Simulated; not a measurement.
## Single-point calculation of AlGa3N4

AlGa3N4 (P-43m, 8 atoms in the cell), computed with DFT PBE, scalar-relativistic, plane waves, PAW, PAW set soft_1, no spin polarisation.

The structure derives from a Materials Project entry. Figures and captions count atoms from 1; the log counts them from 0 in places.

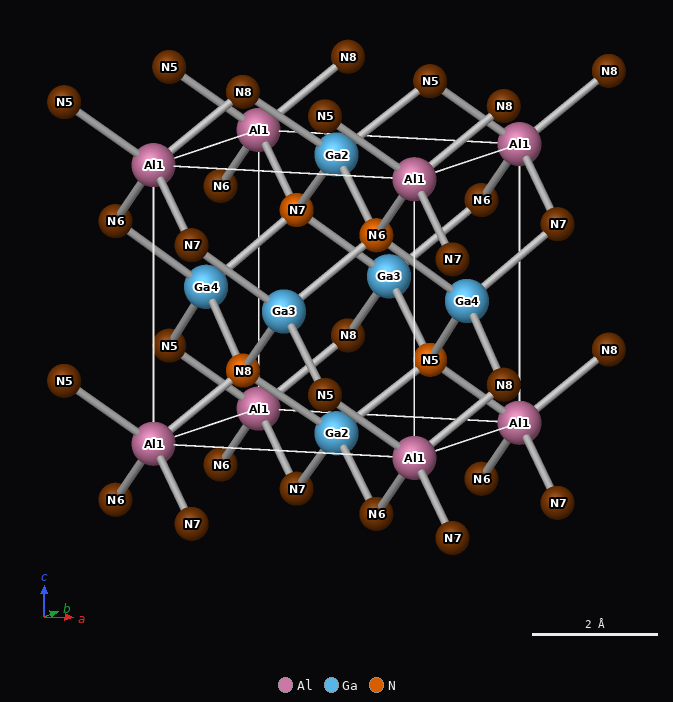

**Figure 1.** The input geometry (ball-and-stick view of the cell of the calculation, seen slightly off an axis; neighbours outside the cell are drawn fainter; atoms are numbered from 1 in the order of the input). An atom can appear more than once, as a periodic image. Near neighbours in the periodic cell (some may lie outside the picture): Al has 4 N at 1.91 Å; Ga has 4 N at 1.97 Å; N has 1 Al at 1.91 Å and 3 Ga at 1.97 Å.

## The input
```yaml
crystal:
  lattice:
    - [4.5114408776, 0.0, 0.0]
    - [0.0, 4.5114408776, 0.0]
    - [0.0, 0.0, 4.5114408776]
  atoms:
    - { symbol: Al, position: [0.0, 0.0, 0.0] }
    - { symbol: Ga, position: [0.5, 0.5, 0.0] }
    - { symbol: Ga, position: [0.5, 0.0, 0.5] }
    - { symbol: Ga, position: [0.0, 0.5, 0.5] }
    - { symbol: "N", position: [0.755779768, 0.755779768, 0.244220232] }
    - { symbol: "N", position: [0.755779768, 0.244220232, 0.755779768] }
    - { symbol: "N", position: [0.244220232, 0.755779768, 0.755779768] }
    - { symbol: "N", position: [0.244220232, 0.244220232, 0.244220232] }
basis:
  ecutwfc: 520.0
kpoints:
  mp_grid: { grid: [6, 6, 6] }
hamiltonian:
  xc: pbe
  pseudopotentials: { kind: paw, paw: { folder: soft_1 } }
scf:
  occupations: { method: gaussian, width: 0.05 }
output:
  forces: true
  stress: true
  eigenvalues: true
  write_density: true
  write_potential: true
  elf: true
  volumetric_format: npy
```

Run on 2 threads of Arm Neoverse N1, 98 GiB of memory available, shared host.

Launched with:
```bash
dft run input.yaml --threads 2 --pin off --max-ram 4096MiB --backend cpu --events-out ev --progress --plain --runs-dir out
```

## What the program printed
```
Engine: dft, aarch64-unknown-linux-gnu
Pseudopotentials: kind: paw
Pseudopotential: Al, paw, valence charge 3, recommended cutoff 420 eV (normal), [file]
Pseudopotential: Ga, paw, valence charge 13, recommended cutoff 420 eV (normal), [file]
Pseudopotential: N, paw, valence charge 5, recommended cutoff 420 eV (normal), [file]
Functional definition: PBE
  parameter kappa = 0.804
  parameter beta = 0.06672455060314922
  exchange = pbe_x(kappa = kappa, mu = beta*pi^2/3)
  correlation = pbe_c(beta = beta)
Crystal: 8 atoms, lattice volume = 91.822 Å³
Basis set: ecut = 520 eV, 2517 PW (Γ), exchange–correlation on 72×72×72 points (8 copies of the dense FFT grid, shifted against one another)
Bands: 39, of which v1, the nominal top of the filled ones, is band 31 counted from 1 (30 counted from 0)
Symmetry: 24 space group operations
Space group: P-43m (ITA 215), of the structure as read, at distance tolerance 4.5e-5 Å
k-points: 20 of 216 (time reversal used)
Non-local potential: Al, projectors of the file, l = 0: 2, l = 1: 2, l = 2: 1
Non-local potential: Ga, projectors of the file, l = 0: 2, l = 1: 2, l = 2: 3, l = 3: 1
Non-local potential: N, projectors of the file, l = 0: 2, l = 1: 2, l = 2: 1
PAW form: soft (Blöchl's): semilocal exchange-correlation on the pseudo side does not see the compensation charge
PAW one-centre angular grid: Al, 110 points (default); XC on 64 Gauss nodes
PAW one-centre angular grid: Ga, 590 points (default); XC on 64 Gauss nodes
PAW one-centre angular grid: N, 110 points (default); XC on 64 Gauss nodes
Initial density: superposition of atomic densities (chi_scale 0.1, normalization cell, long waves kept (reshape's long-wave potential 0.04 eV rms))
Initial wavefunctions: pseudopotential atomic-orbital guess
Functional: x = pbe(κ = 0.804, μ = 0.2195149727645171), c = pbe(β = 0.06672455060314922)
SCF iter   1: F=—  HF=-13431.148119 eV  |F-HF|=—  |Δ(HF+E_count)|=         —  Δρ=1.16e-1  dr2=1.14e1  ethr=3.10e-3  ⟨swp⟩=6.5  Hψ=2939  notcnv=0
preconditioner: auto → Resta (q_TF=auto, 2.555 Å⁻¹)  ε∞=4.4  [insulator: Δε(μ)=3.030 eV  Ē_g=16.544 eV  σ=0.050 eV  W_gap=1.00  n_scr=26 (ndim 8)  ℏωp=30.5 eV  f_vac=0.000  D(μ)=0.00/eV (n_scr^D=0)  ε∞_Penn≈4.4]
SCF iter   2: F=—  HF=-13428.193841 eV  |F-HF|=—  |Δ(HF+E_count)|=    2.95e0  Δρ=4.71e-2  dr2=1.10e0  ethr=3.10e-3  ⟨swp⟩=2.8  Hψ=1729  notcnv=0  defer=61
SCF iter   3: F=—  HF=-13427.987009 eV  |F-HF|=—  |Δ(HF+E_count)|=   2.07e-1  Δρ=1.93e-2  dr2=2.45e-1  ethr=1.78e-3  ⟨swp⟩=2.0  Hψ=828  notcnv=0  defer=61
SCF iter   4: F=—  HF=-13427.954695 eV  |F-HF|=—  |Δ(HF+E_count)|=   3.23e-2  Δρ=2.96e-3  dr2=9.04e-3  ethr=3.96e-4  ⟨swp⟩=3.0  Hψ=1436  notcnv=0  defer=61
SCF iter   5: F=—  HF=-13427.953164 eV  |F-HF|=—  |Δ(HF+E_count)|=   1.53e-3  Δρ=2.72e-3  dr2=3.46e-3  ethr=1.46e-5  ⟨swp⟩=2.0  Hψ=1434  notcnv=0  defer=61
SCF iter   6: F=—  HF=-13427.954595 eV  |F-HF|=—  |Δ(HF+E_count)|=   1.43e-3  Δρ=1.13e-3  dr2=6.40e-4  ethr=5.58e-6  ⟨swp⟩=2.5  Hψ=1342  notcnv=0  defer=61
SCF iter   7: F=—  HF=-13427.954881 eV  |F-HF|=—  |Δ(HF+E_count)|=   2.86e-4  Δρ=2.66e-4  dr2=3.98e-5  ethr=1.03e-6  ⟨swp⟩=2.0  Hψ=1236  notcnv=0  defer=61
SCF iter   8: F=—  HF=-13427.954894 eV  |F-HF|=—  |Δ(HF+E_count)|=   1.26e-5  Δρ=3.01e-5  dr2=5.25e-7  ethr=6.43e-8  ⟨swp⟩=2.0  Hψ=1396  notcnv=0  defer=61
SCF iter   9: F=-13427.954894 eV  HF=-13427.954894 eV  |F-HF|=2.39e-9  |Δ(HF+E_count)|=   4.75e-7  Δρ=3.02e-6  dr2=4.61e-9  ethr=1.61e-10  ⟨swp⟩=14.1  Hψ=5689  notcnv=0
SCF 1 converged in 9 iterations: F = -13427.954894 eV  dr2 = 4.61e-9
  greatest PAW one-centre occupation: 0.995 electrons in one spin orbital (limit 2), on the Ga atom at site 1 (counted from 0), in its partial waves of l = 2
SCF converged after 9 iterations
Free energy (F): -13427.954894 eV
Harris-Foulkes:  -13427.954894 eV  (|F-HF|=2.39e-9)
Internal energy: -13427.954894 eV  (E = F + TS)
E sigma→0 (E₀):  -13427.954894 eV
Fermi energy:    9.687338 eV
--- Per-component energies (eV) ---
  E_band       = -34.360079
  E_kinetic    = 874.287460
  E_local      = -4952.320721  (includes V_loc(G=0)·N_el)
  E_nonlocal   = -118.716303
  E_hartree    = 2996.948277
  E_xc         = -464.500420
  E_vxc        = -497.815342  (∫ρ·V_xc dr)
  E_paw        = -6972.108874  (= ΣΔE_a)
  E_vpaw       = -1333.692695  (= ΣTr[D̂ρ^β])
  E_aug_tail   = -0.000090  (compensation charges beyond the density's cutoff)
  E_ewald      = -4791.544222
  E_smearing   = -0.000000  (= −TS)
  E_closure    = 0.000000  (closes the sum)
  Σ components = -13427.954894   (vs F -13427.954894, Δ=0.00e0)
--- Forces (eV/Å), atoms counted from 1 ---
  atom   1  Al    -0.00000000     0.00000000     0.00000000
  atom   2  Ga     0.00000000     0.00000000    -0.00000000
  atom   3  Ga     0.00000000    -0.00000000     0.00000000
  atom   4  Ga     0.00000000    -0.00000000    -0.00000000
  atom   5  N     -0.00046747    -0.00046747     0.00046747
  atom   6  N     -0.00046747     0.00046747    -0.00046747
  atom   7  N      0.00046747    -0.00046747    -0.00046747
  atom   8  N      0.00046747     0.00046747     0.00046747
  max |Σ_I F_I| component: 6.71e-17 eV/Å
--- Stress (GPa, compression-positive) ---
        0.002013      -0.000000       0.000000
        0.000000       0.002013       0.000000
       -0.000000      -0.000000       0.002013
  P = ⅓ Tr σ = 0.0020 GPa (0.020 kbar)
--- Band table (eV; the first three rows and the last of 20) ---
  k-point 0: bands = ["-6.8414", "-5.7298", "-5.7298", "-5.7298", "-4.5739", "-4.5575", "-4.5575", "-4.5575", "-4.4808", "-4.4808", "-4.3650", "-4.3650", "-4.3650", "-4.3345", "-4.3345", "-4.2751", "-2.8706", "-2.8706", "-2.8706", "2.7207", "2.7207", "3.4386", "6.2426", "6.2426", "6.2426", "6.2637", "6.2637", "6.2637", "8.6123", "8.6123", "8.6123", "10.7611", "12.0680", "12.0680", "12.0680", "14.9703", "14.9703", "17.0136", "19.2771"]
  k-point 1: bands = ["-6.7372", "-5.7573", "-5.7310", "-5.7310", "-4.5703", "-4.5548", "-4.5548", "-4.5302", "-4.4759", "-4.4692", "-4.3923", "-4.3923", "-4.3640", "-4.3449", "-4.3343", "-4.2835", "-3.1410", "-2.8192", "-2.8192", "2.8333", "2.9920", "3.6228", "5.9665", "5.9943", "5.9943", "6.0309", "6.3869", "6.3869", "7.8781", "8.4352", "8.4352", "11.5293", "12.3631", "12.6351", "12.6351", "15.1727", "15.4288", "17.2660", "18.7541"]
  k-point 2: bands = ["-6.4629", "-5.8624", "-5.7333", "-5.7333", "-4.5415", "-4.5415", "-4.5402", "-4.4885", "-4.4513", "-4.4513", "-4.4430", "-4.4407", "-4.3592", "-4.3560", "-4.3345", "-4.3055", "-3.6996", "-2.7181", "-2.7181", "3.1226", "3.4197", "4.2780", "5.3453", "5.5524", "5.5524", "5.5850", "6.6892", "6.7616", "6.7616", "7.9613", "7.9613", "12.7326", "13.0760", "13.9283", "13.9283", "15.6075", "16.4126", "17.1924", "18.3987"]
  k-point 19: bands = ["-6.0458", "-5.8407", "-5.8407", "-5.8407", "-4.5661", "-4.5661", "-4.5661", "-4.4988", "-4.4988", "-4.4005", "-4.4005", "-4.4005", "-4.3050", "-4.3050", "-4.3050", "-3.4079", "-3.4079", "-3.4079", "-2.9532", "1.9275", "1.9275", "1.9275", "2.5126", "7.6390", "7.6390", "7.6390", "7.9122", "7.9122", "7.9673", "7.9673", "7.9673", "13.3959", "13.3959", "13.3959", "14.6720", "17.4739", "17.4739", "17.4739", "17.8824"]
```

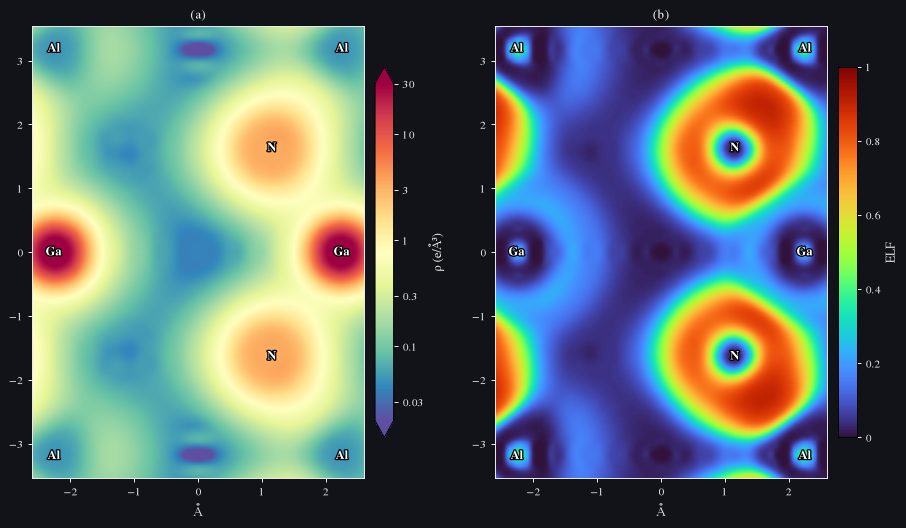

**Figure 2.** (a) valence pseudo-density; (b) electron localisation function on the (011) plane of the conventional cell. The section cuts through Al, Ga and N sites. Ga–N (1.97 Å): ρ is about 0.71 e/Å³ halfway; the ELF is about 0.45 at the midpoint. The density dies away to nearly zero in the voids. Core electrons are frozen (PAW), so the fields are smoothed inside the atomic spheres.

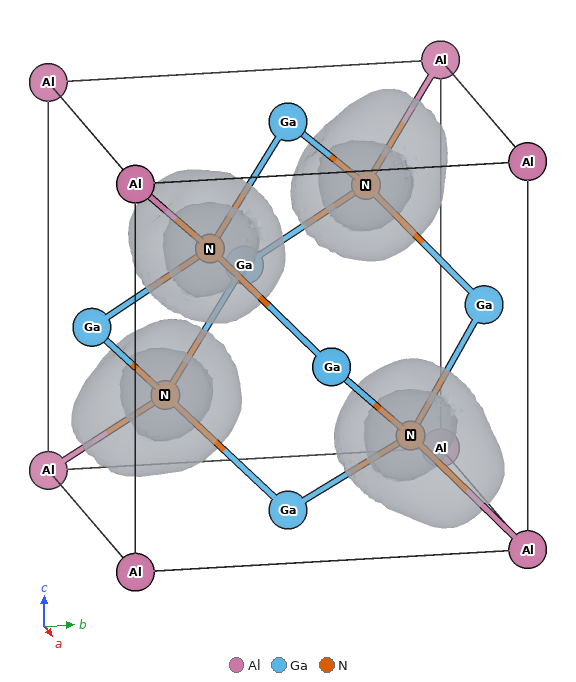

**Figure 3.** Isosurface of the ELF at 0.75 (grey), seen slightly off an axis. Only the valence region is drawn (cores and ρ < 0.01 e/Å³ removed). Sticks mark near contacts. The outline is the cell set on symmetry axes. Ga–N (1.97 Å): the ELF is about 0.45 at the midpoint.

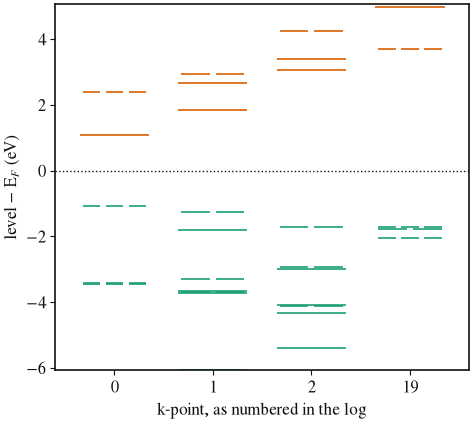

**Figure 4.** Kohn–Sham levels near the Fermi level (dotted) at the few k-points that the log prints; levels within 0.02 eV of each other stand side by side. Among these points the highest filled and lowest empty levels are 2.15 eV apart, which is the gap on the mesh.

## Summary

| quantity | value |
| --- | --- |
| outcome | converged |
| space group (tolerance 0.01 Å) | P-43m (215) |
| electrons treated | 62 |
| free energy | −13427.9549 eV |
| Fermi energy | 9.687 eV |
| gap on the k-point mesh | 2.15 eV |
| pressure | 0.00 GPa |
| largest force (length of the vector) | 0.001 eV/Å |
| wall time | 13 s (CPU time 25 s) |
| peak memory | 0.38 GiB |
